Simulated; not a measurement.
# Hf_Al in AlN (F-43m), charge −1

Wanted: the geometry of Hf_Al at charge −1 in AlN (F-43m), and the states that it brings. We take a cell of 54 host atoms with 1 Al taken out and 1 Hf put in.

Program: an electronic-structure code. Level of theory: plane-wave PAW DFT, r2SCAN and PBEsol; relaxation and single points of a defect supercell at fixed charge in a uniform background. Results are calculated unless marked as measured.

## (1) Set-up

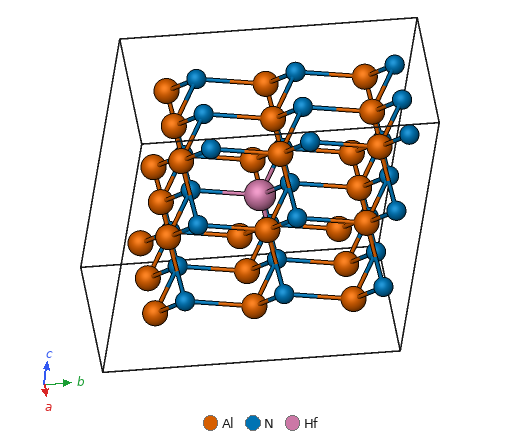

The starting structure, seen slightly off an axis (aluminium orange, nitrogen blue, hafnium pink).

The cell holds 54 atoms: 26 Al, 27 N and 1 Hf. Its edges and angles: a = 9.270 Å, b = 9.270 Å, c = 9.270 Å, α = 60.0°, β = 60.0°, γ = 60.0°. It derives from AlN (space group F-43m). Nearest the centre at fractional (0.333, 0.667, 0.667): Hf35 at 0.00 Å, N30 at 1.89 Å, N34 at 1.89 Å, N18 at 1.89 Å, N36 at 1.89 Å, Al25 at 3.09 Å, Al17 at 3.09 Å, Al5 at 3.09 Å. The cell carries charge −1.

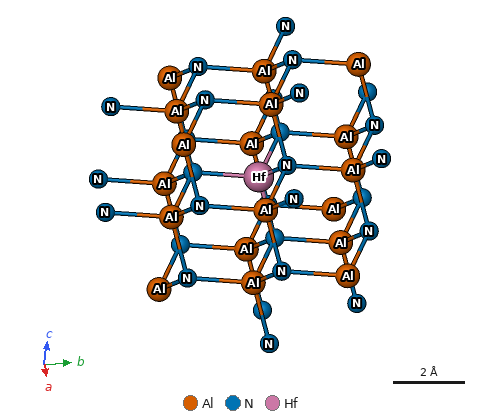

The atoms within 5 Å of the centre.

As a file:

```xyz
54
Lattice="0.0000 6.5546 6.5546 6.5546 0.0000 6.5546 6.5546 6.5546 0.0000" Properties=species:S:1:pos:R:3 pbc="T T T"
Al    0.0000    0.0000    0.0000
N     1.0924    1.0924    1.0924
Al    2.1849    2.1849    0.0000
N     3.2773    3.2773    1.0924
Al    4.3698    4.3698    0.0000
N     5.4622    5.4622    1.0924
Al    2.1849    0.0000    2.1849
N     3.2773    1.0924    3.2773
Al    4.3698    2.1849    2.1849
N     5.4622    3.2773    3.2773
Al    6.5546    4.3698    2.1849
N     7.6471    5.4622    3.2773
Al    4.3698    0.0000    4.3698
N     5.4622    1.0924    5.4622
Al    6.5546    2.1849    4.3698
N     7.6471    3.2773    5.4622
Al    8.7395    4.3698    4.3698
N     9.8320    5.4622    5.4622
Al    0.0000    2.1849    2.1849
N     1.0924    3.2773    3.2773
Al    2.1849    4.3698    2.1849
N     3.2773    5.4622    3.2773
Al    4.3698    6.5546    2.1849
N     5.4622    7.6471    3.2773
Al    2.1849    2.1849    4.3698
N     3.2773    3.2773    5.4622
Al    4.3698    4.3698    4.3698
N     5.4622    5.4622    5.4622
Al    6.5546    6.5546    4.3698
N     7.6471    7.6471    5.4622
Al    4.3698    2.1849    6.5546
N     5.4622    3.2773    7.6471
Al    6.5546    4.3698    6.5546
N     7.6471    5.4622    7.6471
Hf    8.7395    6.5546    6.5546
N     9.8320    7.6471    7.6471
Al    0.0000    4.3698    4.3698
N     1.0924    5.4622    5.4622
Al    2.1849    6.5546    4.3698
N     3.2773    7.6471    5.4622
Al    4.3698    8.7395    4.3698
N     5.4622    9.8320    5.4622
Al    2.1849    4.3698    6.5546
N     3.2773    5.4622    7.6471
Al    4.3698    6.5546    6.5546
N     5.4622    7.6471    7.6471
Al    6.5546    8.7395    6.5546
N     7.6471    9.8320    7.6471
Al    4.3698    4.3698    8.7395
N     5.4622    5.4622    9.8320
Al    6.5546    6.5546    8.7395
N     7.6471    7.6471    9.8320
Al    8.7395    8.7395    8.7395
N     9.8320    9.8320    9.8320
```

Screening for the image-charge correction: ε∞ = 4.64, ε0 = 8.52, computed on the host (DFPT, PBEsol, on the r2SCAN cell), and a cell off the functional's own equilibrium shifts the ionic part.

The cell's shortest repeat is 9.3 Å.

## (2) Geometry, r2SCAN

Each atom starts 0.05 Å or so off its site in a random direction: a symmetric start keeps its symmetry, and would miss off-centre moves and Jahn–Teller distortions. Forces are taken at one point at (¼, ¼, ¼). The cell holds 1 electron more than the neutral one, with a uniform background that keeps it neutral on the whole.

The input, qm1.relax/input.yaml:

```yaml
crystal:
  lattice:
    - [0.0, 6.55463774, 6.55463774]
    - [6.55463774, 0.0, 6.55463774]
    - [6.55463774, 6.55463774, 0.0]
  atoms:
    - { symbol: Al, position: [0.0, 0.0, 0.0] }
    - { symbol: "N", position: [0.08333333, 0.08333333, 0.08333333] }
    - { symbol: Al, position: [0.0, 0.0, 0.33333333] }
    - { symbol: "N", position: [0.08333333, 0.08333333, 0.41666667] }
    - { symbol: Al, position: [0.0, 0.0, 0.66666667] }
    - { symbol: "N", position: [0.08333333, 0.08333333, 0.75] }
    - { symbol: Al, position: [0.0, 0.33333333, 0.0] }
    - { symbol: "N", position: [0.08333333, 0.41666667, 0.08333333] }
    - { symbol: Al, position: [0.0, 0.33333333, 0.33333333] }
    - { symbol: "N", position: [0.08333333, 0.41666667, 0.41666667] }
    - { symbol: Al, position: [0.0, 0.33333333, 0.66666667] }
    - { symbol: "N", position: [0.08333333, 0.41666667, 0.75] }
    - { symbol: Al, position: [0.0, 0.66666667, 0.0] }
    - { symbol: "N", position: [0.08333333, 0.75, 0.08333333] }
    - { symbol: Al, position: [0.0, 0.66666667, 0.33333333] }
    - { symbol: "N", position: [0.08333333, 0.75, 0.41666667] }
    - { symbol: Al, position: [0.0, 0.66666667, 0.66666667] }
    - { symbol: "N", position: [0.08333333, 0.75, 0.75] }
    - { symbol: Al, position: [0.33333333, 0.0, 0.0] }
    - { symbol: "N", position: [0.41666667, 0.08333333, 0.08333333] }
    - { symbol: Al, position: [0.33333333, 0.0, 0.33333333] }
    - { symbol: "N", position: [0.41666667, 0.08333333, 0.41666667] }
    - { symbol: Al, position: [0.33333333, 0.0, 0.66666667] }
    - { symbol: "N", position: [0.41666667, 0.08333333, 0.75] }
    - { symbol: Al, position: [0.33333333, 0.33333333, 0.0] }
    - { symbol: "N", position: [0.41666667, 0.41666667, 0.08333333] }
    - { symbol: Al, position: [0.33333333, 0.33333333, 0.33333333] }
    - { symbol: "N", position: [0.41666667, 0.41666667, 0.41666667] }
    - { symbol: Al, position: [0.33333333, 0.33333333, 0.66666667] }
    - { symbol: "N", position: [0.41666667, 0.41666667, 0.75] }
    - { symbol: Al, position: [0.33333333, 0.66666667, 0.0] }
    - { symbol: "N", position: [0.41666667, 0.75, 0.08333333] }
    - { symbol: Al, position: [0.33333333, 0.66666667, 0.33333333] }
    - { symbol: "N", position: [0.41666667, 0.75, 0.41666667] }
    - { symbol: Hf, position: [0.33333333, 0.66666667, 0.66666667] }
    - { symbol: "N", position: [0.41666667, 0.75, 0.75] }
    - { symbol: Al, position: [0.66666667, 0.0, 0.0] }
    - { symbol: "N", position: [0.75, 0.08333333, 0.08333333] }
    - { symbol: Al, position: [0.66666667, 0.0, 0.33333333] }
    - { symbol: "N", position: [0.75, 0.08333333, 0.41666667] }
    - { symbol: Al, position: [0.66666667, 0.0, 0.66666667] }
    - { symbol: "N", position: [0.75, 0.08333333, 0.75] }
    - { symbol: Al, position: [0.66666667, 0.33333333, 0.0] }
    - { symbol: "N", position: [0.75, 0.41666667, 0.08333333] }
    - { symbol: Al, position: [0.66666667, 0.33333333, 0.33333333] }
    - { symbol: "N", position: [0.75, 0.41666667, 0.41666667] }
    - { symbol: Al, position: [0.66666667, 0.33333333, 0.66666667] }
    - { symbol: "N", position: [0.75, 0.41666667, 0.75] }
    - { symbol: Al, position: [0.66666667, 0.66666667, 0.0] }
    - { symbol: "N", position: [0.75, 0.75, 0.08333333] }
    - { symbol: Al, position: [0.66666667, 0.66666667, 0.33333333] }
    - { symbol: "N", position: [0.75, 0.75, 0.41666667] }
    - { symbol: Al, position: [0.66666667, 0.66666667, 0.66666667] }
    - { symbol: "N", position: [0.75, 0.75, 0.75] }
  host:
    repeats: [3, 3, 3]
    atoms:
      - { symbol: Al, position: [0.0, 0.0, 0.0] }
      - { symbol: "N", position: [0.25, 0.25, 0.25] }
total_charge: -1
basis:
  ecutwfc: 500
  xc_grid: 2
hamiltonian:
  xc: r2scan
kpoints:
  mp_grid: { grid: [1, 1, 1], shift: [0.25, 0.25, 0.25] }
scf:
  occupations: { method: fixed }
  max_iter: 100
output:
  forces: true
  charged_corrections:
    epsilon: 4.64
    static_epsilon: 8.52
    defect_position: [0.333333, 0.666667, 0.666667]
relax:
  f_tol: 0.02
  max_steps: 80
  random_displacement: { amplitude: 0.05, seed: 5149 }
checkpoint:
  write: "../qm1.relax.run"
  compress: false
  write_wavefunctions: true
  write_every: 100000
```

Run with:

```bash
$ dft run input.yaml --threads 4 --pin off --max-ram 7536MiB --backend cpu --events-out ev --progress --plain --runs-dir out
```

Numbers of over 12 decimals in the logs are rounded to 6 here.

Log:

```text
[... repeated set-up lines and file paths are left out, and long positions are rounded to six places ...]
Engine: dft, aarch64-unknown-linux-gnu
Pseudopotentials: kind: paw
Pseudopotential: Al, paw, valence charge 3, recommended cutoff 500 eV (meta_gga), Al.paw
Pseudopotential: N, paw, valence charge 5, recommended cutoff 500 eV (meta_gga), N.paw
Pseudopotential: Hf, paw, valence charge 26, recommended cutoff 500 eV (meta_gga), Hf.paw
Functional definition: r2SCAN
  parameter k0 = 0.174
  parameter k1 = 0.065
  parameter a1 = 4.9479
  exchange = r2scan_x(k0 = k0, k1 = k1, a1 = a1)
  correlation = r2scan_c
Crystal: 54 atoms, lattice volume = 563.217 Å³
Basis set: ecut = 500 eV, 14331 PW (Γ), exchange–correlation on 144×144×144 points (8 copies of the dense FFT grid, shifted against one another)
Bands: 174, of which v1, the nominal top of the filled ones, is band 120 counted from 1 (119 counted from 0)
Symmetry: 1 space group operations
k-points: 1
Non-local potential: Al, projectors of the file, l = 0: 2, l = 1: 2, l = 2: 1
Non-local potential: N, projectors of the file, l = 0: 2, l = 1: 2, l = 2: 1
Non-local potential: Hf, projectors of the file, l = 0: 3, l = 1: 2, l = 2: 2, l = 3: 3
PAW form: soft (Blöchl's): semilocal exchange-correlation on the pseudo side does not see the compensation charge
PAW frozen core: Al, regenerated for the run's functional (the file was generated under x = pbe(κ = 0.804, μ = 0.219515), c = pbe(β = 0.066725))
PAW frozen core: N, regenerated for the run's functional (the file was generated under x = pbe(κ = 0.804, μ = 0.219515), c = pbe(β = 0.066725))
PAW frozen core: Hf, regenerated for the run's functional (the file was generated under x = pbe(κ = 0.804, μ = 0.219515), c = pbe(β = 0.066725))
PAW one-centre angular grid: Al, 302 points (default); XC on 160 Gauss nodes
PAW one-centre angular grid: N, 302 points (default); XC on 160 Gauss nodes
PAW one-centre angular grid: Hf, 974 points (default); XC on 160 Gauss nodes
Initial density: superposition of atomic densities (neutral atoms scaled as one to the charged cell's electrons: chi_scale 0, normalization atom), corrected by the library's trained network
Initial wavefunctions: pseudopotential atomic-orbital guess
Functional: x = r2scan, c = r2scan; τ floored in thin density (d = 2e-4 eV/Å³)
SCF iter   1: F=—  HF=-40238.503676 eV  |F-HF|=—  |Δ(HF+E_count)|=         —  Δρ=9.25e-3  dr2=9.75e-1  dr2_τ=4.30e0  ethr=1.77e-3  ⟨swp⟩=5.0  Hψ=601  notcnv=0  defer=51
preconditioner: auto → Resta (q_TF=auto, 2.367 Å⁻¹)  ε∞=3.8  [insulator: Δε(μ)=0.094 eV  Ē_g=14.196 eV  n_scr=136 (ndim 8)  ℏωp=23.8 eV  f_vac=0.000  ε∞_Penn≈3.8]
SCF iter   2: F=—  HF=-40240.527120 eV  |F-HF|=—  |Δ(HF+E_count)|=    2.02e0  Δρ=5.61e-3  dr2=1.78e-1  dr2_τ=9.25e-3  ethr=4.06e-4  ⟨swp⟩=3.0  Hψ=306  notcnv=0  defer=52
SCF iter   3: F=—  HF=-40240.523838 eV  |F-HF|=—  |Δ(HF+E_count)|=   3.28e-3  Δρ=2.33e-3  dr2=3.05e-2  dr2_τ=2.73e-3  ethr=7.43e-5  ⟨swp⟩=2.0  Hψ=251  notcnv=0  defer=52
SCF iter   4: F=—  HF=-40240.526518 eV  |F-HF|=—  |Δ(HF+E_count)|=   2.68e-3  Δρ=9.34e-4  dr2=6.49e-3  dr2_τ=4.04e-4  ethr=1.27e-5  ⟨swp⟩=3.0  Hψ=252  notcnv=0  defer=52
SCF iter   5: F=—  HF=-40240.526662 eV  |F-HF|=—  |Δ(HF+E_count)|=   1.45e-4  Δρ=3.59e-4  dr2=1.00e-3  dr2_τ=1.60e-4  ethr=2.71e-6  ⟨swp⟩=2.0  Hψ=296  notcnv=0  defer=52
SCF iter   6: F=—  HF=-40240.526591 eV  |F-HF|=—  |Δ(HF+E_count)|=   7.09e-5  Δρ=1.99e-4  dr2=3.18e-4  dr2_τ=1.47e-5  ethr=4.17e-7  ⟨swp⟩=2.0  Hψ=251  notcnv=0  defer=52
SCF iter   7: F=—  HF=-40240.526727 eV  |F-HF|=—  |Δ(HF+E_count)|=   1.35e-4  Δρ=8.50e-5  dr2=5.59e-5  dr2_τ=3.05e-6  ethr=1.32e-7  ⟨swp⟩=2.0  Hψ=249  notcnv=0  defer=52
SCF iter   8: F=—  HF=-40240.526746 eV  |F-HF|=—  |Δ(HF+E_count)|=   1.94e-5  Δρ=5.64e-5  dr2=3.37e-5  dr2_τ=5.48e-7  ethr=2.33e-8  ⟨swp⟩=2.0  Hψ=249  notcnv=0  defer=52
SCF iter   9: F=-40240.526750 eV  HF=-40240.526751 eV  |F-HF|=9.43e-7  |Δ(HF+E_count)|=   5.37e-6  Δρ=1.65e-5  dr2=1.87e-6  dr2_τ=2.89e-7  ethr=4.17e-9  ⟨swp⟩=2.0  Hψ=509  notcnv=0
SCF 1 converged in 9 iterations: F = -40240.526750 eV  dr2 = 1.87e-6
  greatest PAW one-centre occupation: 0.998 electrons in one spin orbital (limit 2), on the Hf atom at site 34 (counted from 0), in its partial waves of l = 3
relax step   1: F+E_penalty+E_count = -40240.52675037 eV  Δ(F+E_penalty+E_count) = +0.000e0 eV  max|allowed force component| = 4.086e0 eV/Å  Δτ_max = 0.0000 Å  (9 SCF iters, dr2 threshold 1.00e-5 eV, accepted)
[...]
relax step   2: F+E_penalty+E_count = -40242.83867086 eV  Δ(F+E_penalty+E_count) = -2.312e0 eV  max|allowed force component| = 1.519e0 eV/Å  Δτ_max = 0.1630 Å  (7 SCF iters, dr2 threshold 1.00e-4 eV, accepted)
relax step   3: F+E_penalty+E_count = -40243.55711481 eV  Δ(F+E_penalty+E_count) = -7.184e-1 eV  max|allowed force component| = 1.450e0 eV/Å  Δτ_max = 0.2000 Å  (7 SCF iters, dr2 threshold 1.00e-4 eV, accepted)
relax step   4: F+E_penalty+E_count = -40243.83743346 eV  Δ(F+E_penalty+E_count) = -2.803e-1 eV  max|allowed force component| = 4.635e-1 eV/Å  Δτ_max = 0.0699 Å  (6 SCF iters, dr2 threshold 1.00e-4 eV, accepted)
[...]
relax step  11: F+E_penalty+E_count = -40244.00280602 eV  Δ(F+E_penalty+E_count) = -4.979e-2 eV  max|allowed force component| = 4.886e-1 eV/Å  Δτ_max = 0.0356 Å  (8 SCF iters, accepted)
relax step  12: F+E_penalty+E_count = -40244.03392026 eV  Δ(F+E_penalty+E_count) = -3.111e-2 eV  max|allowed force component| = 3.289e-1 eV/Å  Δτ_max = 0.0365 Å  (5 SCF iters, dr2 threshold 1.00e-4 eV, accepted)
relax step  13: F+E_penalty+E_count = -40244.06083413 eV  Δ(F+E_penalty+E_count) = -2.691e-2 eV  max|allowed force component| = 1.193e-1 eV/Å  Δτ_max = 0.0563 Å  (5 SCF iters, dr2 threshold 4.90e-5 eV, accepted)
relax step  14: F+E_penalty+E_count = -40243.77252937 eV  Δ(F+E_penalty+E_count) = +2.883e-1 eV  max|allowed force component| = 1.112e0 eV/Å  Δτ_max = 0.0844 Å  (7 SCF iters, dr2 threshold 1.87e-6 eV, rejected (line search))
relax step  15: F+E_penalty+E_count = -40244.06981830 eV  Δ(F+E_penalty+E_count) = -8.984e-3 eV  max|allowed force component| = 5.247e-2 eV/Å  Δτ_max = 0.0411 Å  (8 SCF iters, accepted)
relax step  16: F+E_penalty+E_count = -40244.06918482 eV  Δ(F+E_penalty+E_count) = +6.335e-4 eV  max|allowed force component| = 8.479e-2 eV/Å  Δτ_max = 0.0100 Å  (7 SCF iters, rejected (line search))
[...]
relax step  17: F+E_penalty+E_count = -40244.07085722 eV  Δ(F+E_penalty+E_count) = -1.039e-3 eV  max|allowed force component| = 1.785e-2 eV/Å  Δτ_max = 0.0049 Å  (6 SCF iters, accepted)
NSCF: frozen V_eff on 1 k-points
the band table was solved once a step of the walk had ended and its energy, with any forces and stress, was formed, with the checks that follow a solve (986 applications of the Hamiltonian). They found nothing against the state; [...]
iter 1 solved again at ethr=4.76e-12 eV; its pass at ethr=3.10e-3 eV (dr2=1.14e-8 eV) is discarded
SCF iter   1: F=—  HF=-40244.070857 eV  |F-HF|=—  |Δ(HF+E_count)|=         —  Δρ=1.63e-6  dr2=1.13e-8  dr2_τ=1.55e-9  ethr=4.76e-12  ⟨swp⟩=1.0  Hψ=487  notcnv=0
SCF iter   2: F=-40244.070857 eV  HF=-40244.070857 eV  |F-HF|=9.53e-10  |Δ(HF+E_count)|=  3.64e-10  Δρ=8.17e-7  dr2=2.61e-9  dr2_τ=4.21e-10  ethr=4.71e-12  ⟨swp⟩=3.0  Hψ=418  notcnv=0
SCF 18 converged in 2 iterations: F = -40244.070857 eV  dr2 = 2.61e-9
NSCF: frozen V_eff on 1 k-points
the band table was solved once a step of the walk had ended and its energy, with any forces and stress, was formed, with the checks that follow a solve (674 applications of the Hamiltonian). They found nothing against the state; [...]
SCF converged after 2 iterations
Free energy (F): -40244.070857 eV
Harris-Foulkes:  -40244.070857 eV  (|F-HF|=9.53e-10)
Internal energy: -40244.070857 eV  (E = F + TS)
E sigma→0 (E₀):  -40244.070857 eV
Fermi energy:    11.075783 eV
--- Per-component energies (eV) ---
  E_band       = 199.200600
  E_kinetic    = 4776.555510
  E_local      = -14916.735656  (includes V_loc(G=0)·N_el)
  E_nonlocal   = 214.489616
  E_hartree    = 6329.458450
  E_xc         = -2930.683571
  E_vxc        = -3500.183151  (∫ρ·V_xc dr)
  E_paw        = -22751.905911  (= ΣΔE_a)
  E_vpaw       = 779.521525  (= ΣTr[D̂ρ^β])
  E_aug_tail   = 0.000464  (compensation charges beyond the density's cutoff)
  E_vtau       = 186.633570  (kinetic-family band-sum trace: ∫τ·v_τ [+ j·A + Jᵃ·Aᵃ] dr)
  E_ewald      = -10963.210229
  E_core_change = -2.039531  (= ΣΔE_core)
  E_smearing   = -0.000000  (= −TS)
  E_closure    = -0.000000  (closes the sum)
  E_deformation_potential = -17.838232  (in the stress; not in F)
  Σ components = -40244.070857   (vs F -40244.070857, Δ=0.00e0)
--- Forces (eV/Å), atoms counted from 1 ---
  atom   1  Al    -0.00822672    -0.00764010     0.00551436
  atom   2  N     -0.00412046     0.00312781     0.00126324
  [... 14 atoms left out ...]
  atom  17  Al    -0.00125805     0.00533389    -0.00353006
  atom  18  N     -0.01067523     0.00959425     0.00125996
  [... 10 atoms left out ...]
  atom  29  Al     0.01220797    -0.00004249    -0.00039740
  atom  30  N      0.01059732    -0.00746424     0.00142571
  [... 2 atoms left out ...]
  atom  33  Al    -0.00393951    -0.00688330     0.00431433
  atom  34  N     -0.00260096    -0.00569747     0.00092143
  atom  35  Hf     0.00833798     0.00357138     0.01384868
  atom  36  N     -0.00991248     0.00137658    -0.01744345
  [... 14 atoms left out ...]
  atom  51  Al    -0.00477202    -0.00608696     0.00454303
  [... 1 atom left out ...]
  atom  53  Al    -0.00241050     0.00226346    -0.01054970
  [... 1 atom left out ...]
  max |Σ_I F_I| component: 6.51e-2 eV/Å
--- Charged-cell corrections in eV (Makov–Payne, q = -1.000 e, ε = 8.520) ---
  F (periodic)     = -40244.070857  (uncorrected; the corrections below are reported, never added to it)
  E_corr1          = +0.295549  (monopole, q²α_M/2εL)
  F Makov-Payne    = -40243.775308  (F + E_corr1; no measured alignment; for a localised charge, not one spread in a band: unchecked)
  no potential alignment in this run, which stands beside a crystal: run the host's input off dft write-host-input, and read the two finished runs by dft place-levels (neither reads a slab, a wire or a sheet, whose cell leaves a vacuum)
--- Band table (eV) ---
  k-point 0: bands = ["-53.5225", "-21.9342", "-21.9332", "-21.5645", [... 166 left out ...] "18.7217", "18.7930", "18.8901", "19.0496"]
--- Relaxed structure (17 steps of the walk, 12 accepted, 0 SCFs on fresh bases) ---
  F+E_penalty+E_count = -40244.07085722 eV   max|allowed force component| = 1.785e-2 eV/Å
  atoms:
    - { symbol: Al, position: [-0.002019, 0.000105, 0.003010] }
    - { symbol: N, position: [0.083921, 0.083765, 0.082265] }
    [... 14 atoms left out ...]
    - { symbol: Al, position: [-0.004772, 0.668518, 0.664448] }
    - { symbol: N, position: [0.061239, 0.764012, 0.746846] }
    [... 10 atoms left out ...]
    - { symbol: Al, position: [0.334506, 0.329274, 0.664330] }
    - { symbol: N, position: [0.429972, 0.395372, 0.746647] }
    [... 2 atoms left out ...]
    - { symbol: Al, position: [0.334072, 0.667896, 0.324519] }
    - { symbol: N, position: [0.422450, 0.756112, 0.395628] }
    - { symbol: Hf, position: [0.327826, 0.662057, 0.682725] }
    - { symbol: N, position: [0.428187, 0.762429, 0.747009] }
    [... 14 atoms left out ...]
    - { symbol: Al, position: [0.670893, 0.668363, 0.324353] }
    [... 1 atom left out ...]
    - { symbol: Al, position: [0.671548, 0.667836, 0.664801] }
    [... 1 atom left out ...]
```

Run time: 2.6 min. Hardware: 4 threads of Arm Neoverse V1, shared host; peak memory 1.3 GiB.

(Continued in part 2 of 2.)

[Logs are printed without paths, hosts, clocks, repeated set-up lines and the standing remarks that a program may print on its own settings, such as how far it seeks lower states.]

[Hosts, paths, dates, database ids (printed as entryN), source tags and the programs' standing remarks are cut or masked in the printed files.]

[A defect's name tells the site on which it was built; relaxed atoms can leave that site.]

[For some hosts the program warned that the k-mesh of the response run may be too coarse for force constants and the static dielectric constant; such warnings are not shown here.]
